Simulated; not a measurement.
# How NMR lines of LiCoPO₄ move with temperature

LiCoPO₄ (space group C2, No. 5). Each Co ion has spin 3/2; the little of its spin density that sits at the other nuclei shifts their NMR lines. That density was computed with PBEsol (U = 3.3 eV on Co), relaxed atoms and all moments parallel, and scaled down to the polarisation that a field gives above the ordering temperature, as S(S + 1)/(T − θ), with θ set to zero, which leaves the size of the shifts rough.

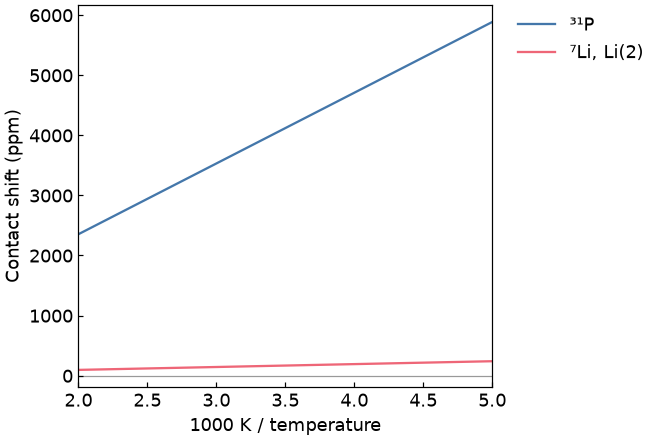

Of the nuclei drawn, P shifts most, from 5350 ppm at 220 K to 2450 ppm at 480 K. With θ = 0 the plot gives straight lines through the origin (Curie's law). Where the moments couple, real lines miss it. O is not drawn. A line that moves so with temperature is how one tells a paramagnetic shift from an ordinary chemical shift, which hardly moves. Orbital shifts and those from an anisotropic g aren't included. The moment is taken as spin alone, though Co in this state can carry an orbital part. NMR of LiCoPO₄ has been measured on another structure (Pnma).

Run time: 78 s on 4 threads of Intel Xeon 6975P-C (Granite Rapids), shared host (SCF and fields at the nuclei, PBEsol+U, spin-polarised, LiCoPO4, 28 atoms, k-mesh 3×4×3, cutoff 420 eV).
